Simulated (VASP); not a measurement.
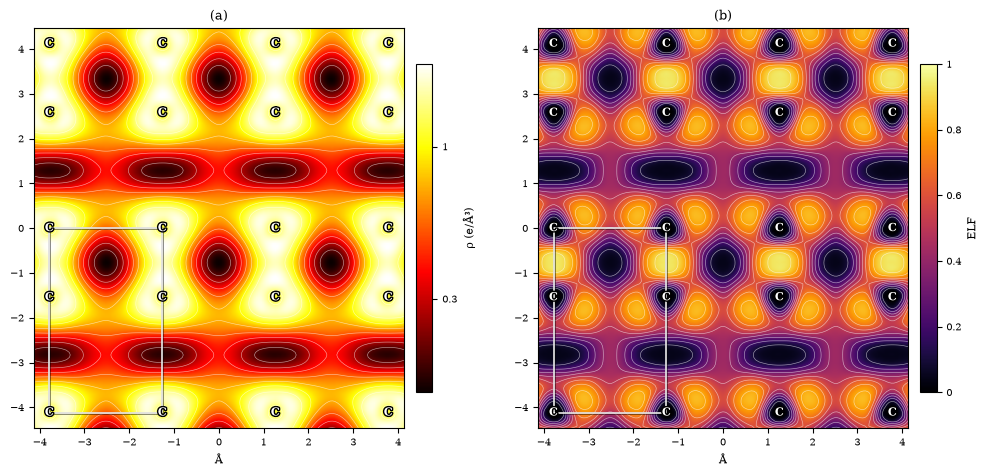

Figure 1: C. (a) valence charge density (pseudo); (b) electron localisation function on the (010) plane of the conventional cell.

Space group P6₃/mmc.

Theory: VASP Kohn-Sham DFT of a periodic cell, PBE, VASP PAW PBE potentials, gw, light in VASP.

Question: Describe what can be read from this map.

Answer: Atoms in the plane: C. Atoms just off the plane (C, 0.7 Å away) can leave unmarked features too. C–C (1.54 Å): ρ at the midpoint is about 1.6 e/Å³; the ELF peaks at about 0.95 between the atoms (a shared electron pair). Between the atoms the lowest density in this plane is 0.14 e/Å³.

Question: Does the calculation give a band gap?

Answer: It is gapped, with a Kohn–Sham gap of 3.4 eV on the k-point mesh (the band edges may lie off the mesh, which would make the gap smaller).

The PBE single point behind this (4 atoms in its input) took 3.8 s of wall time on one MPI rank of Intel Xeon 6975P-C (Granite Rapids). Launch command: `mpirun -np 1 vasp_std > vasp.out`. The host was shared with other jobs, which can slow a run.
